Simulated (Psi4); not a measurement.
**wB97X/cc-pVTZ run of NClO (nitrosyl chloride)**

What is the vertical ionisation energy of NClO (nitrosyl chloride) at wB97X/cc-pVTZ? 

The calculation is run with Psi4 1.11.

1 further run of the same task is left out (it didn't finish).

**What was measured.**

NIST CCCBDB quotes, for the gas: dipole moment 1.9 D.

The runs below are set against these values where they give the same quantity.

## Step 1: The structure to begin with

NClO: 3 atoms, total charge 0, spin state singlet. As SMILES, `O=NCl`. The shape is that of a PBE0-D4/def2-TZVP optimisation.

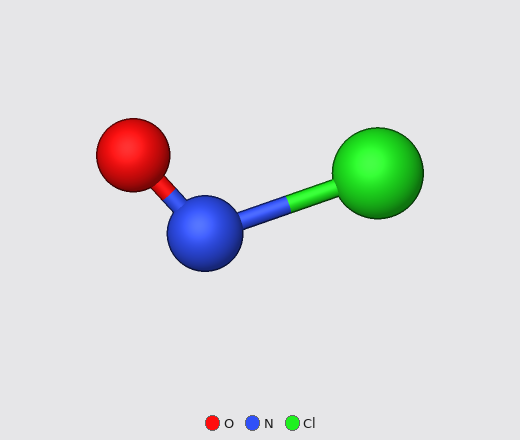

The structure, seen from a chosen angle (oxygen red, nitrogen blue, chlorine green).

## Step 2: Energy and forces at wB97X/cc-pVTZ

File calc.in:

```
memory 2.2 GB

molecule {
  O      1.000080    -0.338330     0.513880
  N      0.052050    -0.599550    -0.035840
  Cl    -1.052130     0.937900    -0.478040
  symmetry c1
  no_reorient
  no_com
}

set globals {
  basis                cc-pVTZ
  reference            rks
  puream               true
  e_convergence        1e-09
  d_convergence        1e-08
  scf_type             pk
  dft_radial_points    99
  dft_spherical_points 590
}

E, wfn = gradient("wb97x", return_wfn=True)
oeprop(wfn, "WIBERG_LOWDIN_INDICES", "QUADRUPOLE", "DIPOLE")
```

Run with:

```console
$ psi4 -i calc.in -o calc.out -n 1
```

calc.out:

```text
[...]
  Running in c1 symmetry.
[...]
  Nuclear repulsion =   86.249462462367376
[...]
  Multiplicity = 1
[...]
  Nalpha       = 16
  Nbeta        = 16
[...]
    Number of basis functions: 94
[...]
   @RKS iter   1:  -590.05694870282844   -4.65808e-01   4.01674e-03 ADIIS/DIIS
[...]
   @RKS iter  12:  -590.11614948874137   -1.40972e-11   9.99705e-09 DIIS
[...]
    Orbital Energies [Eh]
    ---------------------
    Doubly Occupied:
       1A   -101.518221     2A    -19.374994     3A    -14.635694
       4A     -9.543527     5A     -7.304786     6A     -7.297458
       7A     -7.296044     8A     -1.445370     9A     -0.961617
      10A     -0.826925    11A     -0.688757    12A     -0.685158
      13A     -0.661453    14A     -0.424906    15A     -0.420524
      16A     -0.397448
[...]
  @RKS Final Energy:  -590.11614948874137
   => Energetics <=
    Nuclear Repulsion Energy =             86.2494624623673758
    One-Electron Energy =                -983.6638809361563744
    Two-Electron Energy =                 339.8793149426704190
    DFT Exchange-Correlation Energy =     -32.5810459576227203
    Empirical Dispersion Energy =           0.0000000000000000
    VV10 Nonlocal Energy =                  0.0000000000000000
    Total Energy =                       -590.1161494887413710
[...]
  -Total Gradient:
     Atom            X                  Y                   Z
    ------   -----------------  -----------------  -----------------
       1        0.001315141360    -0.002304279014     0.000475807333
       2        0.000333216787     0.002288216906     0.000429428613
       3       -0.001666574483     0.000035102301    -0.000913211316
[...]
 Multipole Moments:
 ------------------------------------------------------------------------------------
     Multipole            Electronic (a.u.)      Nuclear  (a.u.)        Total (a.u.)
 ------------------------------------------------------------------------------------
 L = 1.  Multiply by 2.5417464519 to convert [e a0] to [Debye]
 Dipole X            :         18.5291562          -17.9924982            0.5366580
 Dipole Y            :        -17.5771761           17.0846549           -0.4925212
 Dipole Z            :          8.3048675           -8.0625543            0.2423132
 Magnitude           :                                                    0.7676553
 L = 2.  Multiply by 1.3450342976 to convert [e a0^2] to [Debye ang]
 Quadrupole XX       :       -113.5716516           95.8433183          -17.7283333
 Quadrupole XY       :         70.4961260          -70.3527588            0.1433673
[...]
```

Wall time 90 s (1 thread of Intel Xeon at 2.50GHz (Skylake/Cascade Lake), shared host); peak memory 1 GiB.

## Step 3: The doublet cation, same level

File clno.json:

```json
{
  "schema_name": "qcschema_input",
  "schema_version": 1,
  "molecule": {
    "schema_name": "qcschema_molecule",
    "schema_version": 2,
    "symbols": ["O", "N", "Cl"],
    "geometry": [1.8898773, -0.63935104, 0.97109246, 0.09836024, -1.1329853, -0.06772778, -1.98823755, 1.77237413, -0.90336468],
    "molecular_charge": 1,
    "molecular_multiplicity": 2,
    "fix_symmetry": "c1",
    "fix_com": true,
    "fix_orientation": true
  },
  "driver": "gradient",
  "model": {
    "method": "wb97x",
    "basis": "cc-pVTZ"
  },
  "keywords": {
    "reference": "uks",
    "puream": true,
    "e_convergence": 1e-09,
    "d_convergence": 1e-08,
    "scf_type": "pk",
    "dft_radial_points": 99,
    "dft_spherical_points": 590,
    "maxiter": 100,
    "scf_properties": ["LOWDIN_CHARGES", "QUADRUPOLE", "DIPOLE"]
  }
}
```

Run with:

```console
$ psi4 --qcschema clno.json -n 1 --memory 2200MB
```

stdout (excerpt; [...] marks lines left out):

```text
[...]
  Running in c1 symmetry.
[...]
  Nuclear repulsion =   86.249462504847060
[...]
  Multiplicity = 2
[...]
  Nalpha       = 16
  Nbeta        = 15
[...]
    Number of basis functions: 94
[...]
   @UKS iter   1:  -589.58645681589655    4.68407e-03   4.81123e-03 ADIIS/DIIS
[...]
   @UKS iter  22:  -589.70355550790032    0.00000e+00   5.91241e-09 DIIS
[...]
   @S^2 Observed:                7.802499949E-01
[...]
  @UKS Final Energy:  -589.70355550790032
   => Energetics <=
    Nuclear Repulsion Energy =             86.2494625048470596
    One-Electron Energy =                -973.2380021228711939
    Two-Electron Energy =                 329.6547260353387401
    DFT Exchange-Correlation Energy =     -32.3697419252149032
    Empirical Dispersion Energy =           0.0000000000000000
    VV10 Nonlocal Energy =                  0.0000000000000000
    Total Energy =                       -589.7035555079003188
[...]
 Multipole Moments:
 ------------------------------------------------------------------------------------
     Multipole            Electronic (a.u.)      Nuclear  (a.u.)        Total (a.u.)
 ------------------------------------------------------------------------------------
 L = 1.  Multiply by 2.5417464519 to convert [e a0] to [Debye]
 Dipole X            :         17.8629567          -17.9924983           -0.1295416
 Dipole Y            :        -16.9766577           17.0846548            0.1079971
 Dipole Z            :          8.0028908           -8.0625543           -0.0596635
 Magnitude           :                                                    0.1788970
 L = 2.  Multiply by 1.3450342976 to convert [e a0^2] to [Debye ang]
 Quadrupole XX       :       -108.0480627           95.8433183          -12.2047444
 Quadrupole XY       :         67.6737344          -70.3527586           -2.6790242
[...]
  -Total Gradient:
     Atom            X                  Y                   Z
    ------   -----------------  -----------------  -----------------
       1        0.063393672195     0.040015629593     0.039184072978
       2       -0.073486075641    -0.045334346792    -0.045309137117
       3        0.010102970548     0.005293830038     0.006128201915
[...]
```

The result, in JSON:

```text
{
 "driver": "gradient",
 "model": {
  "method": "wb97x",
  "basis": "cc-pVTZ"
 },
 "success": true,
 "return_result": [0.06339367219519587, 0.0400156295934975, 0.03918407297842569, -0.07348607564054294, -0.04533434679187376, -0.045309137116704645, 0.01010297054802338, 0.005293830038226935, 0.006128201914630923],
 "properties": {
  "calcinfo_nbasis": 94,
  "calcinfo_nmo": 94,
  "calcinfo_nalpha": 16,
  "calcinfo_nbeta": 15,
  "calcinfo_natom": 3,
  "nuclear_repulsion_energy": 86.24946250484706,
  "return_energy": -589.7035555079003,
  "return_gradient": [0.06339367219519587, 0.0400156295934975, 0.03918407297842569, -0.07348607564054294, -0.04533434679187376, -0.045309137116704645, 0.01010297054802338, 0.005293830038226935, 0.006128201914630923],
  "scf_one_electron_energy": -973.2380021228712,
  "scf_two_electron_energy": 329.65472603533874,
  "scf_xc_energy": -32.3697419252149,
  "scf_dipole_moment": [-0.1295415782143614, 0.10799711463063488, -0.05966350843788604],
  "scf_total_energy": -589.7035555079003,
  "scf_total_gradient": [0.06339367219519587, 0.0400156295934975, 0.03918407297842569, -0.07348607564054294, -0.04533434679187376, -0.045309137116704645, 0.01010297054802338, 0.005293830038226935, 0.006128201914630923],
  "scf_iterations": 22
 }
}
```

It took 2 min on 1 thread of Intel Xeon at 2.50GHz (Skylake/Cascade Lake), shared host; peak memory 1 GiB.

## Step 4: Outcome

At wB97X/cc-pVTZ:

| quantity | value |
| --- | --- |
| singlet NClO: total energy | -590.11615 Eh |
| singlet NClO: dipole moment | 1.95 D |
| singlet NClO: HOMO energy | -10.82 eV |
| singlet NClO: LUMO energy | -1.15 eV |
| singlet NClO: HOMO–LUMO gap | 9.67 eV |
| singlet NClO: largest force on an atom | 0.139 eV/Å |
| doublet cation: total energy | -589.70356 Eh |
| doublet cation: HOMO energy (highest over α and β) | -19.42 eV |
| doublet cation: LUMO energy (lowest over α and β) | -11.61 eV |
| doublet cation: ⟨S²⟩ | 0.780 |
| doublet cation: largest force on an atom | 5.014 eV/Å |
| vertical ionisation energy (to the doublet cation) | 11.227 eV |

**Reading.** The vertical ionisation energy comes to 11.23 eV (1083 kJ/mol). The negative HOMO energy of the first species, 10.82 eV, lies 0.41 eV below that difference. At wB97X/cc-pVTZ: The measured dipole moment is 1.90 D (NIST CCCBDB); the computed value is 0.05 D (2.7 %) too high.
